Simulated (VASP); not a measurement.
# The crystal structure of PbTe

PbTe, cubic, space group Fm3̄m (No. 225); a = 6.533 Å. Cell and atoms were relaxed with r²SCAN in VASP.

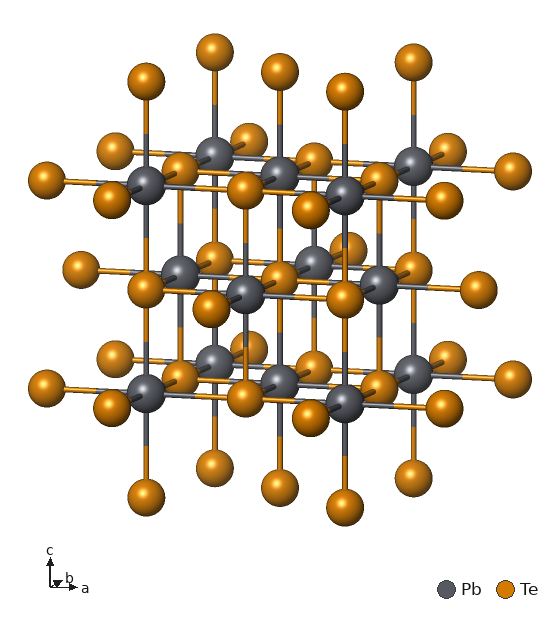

Atoms beyond the cell are drawn where they complete the neighbours of those inside.

**By how many Te atoms is Pb surrounded, and in which shape?** Six Te, at the corners of a regular octahedron, 3.27 Å away.

**And seen from Te: to which atoms is it bound?** To six Pb.

**Which formula do these two numbers give?** Each Pb has 6 bonds to Te and each Te has 6 to Pb, so there is 6/6 = 1 Te for each Pb: PbTe.

The relaxed cell's volume is 3.3 % larger than the measured one.

Run time: 3.5 min on 2 MPI ranks of AMD EPYC 7R43 (Zen 3), shared host (VASP, cell relaxation, r2SCAN, TePb, 2 atoms, k-mesh 6×6×6, cutoff 400 eV).
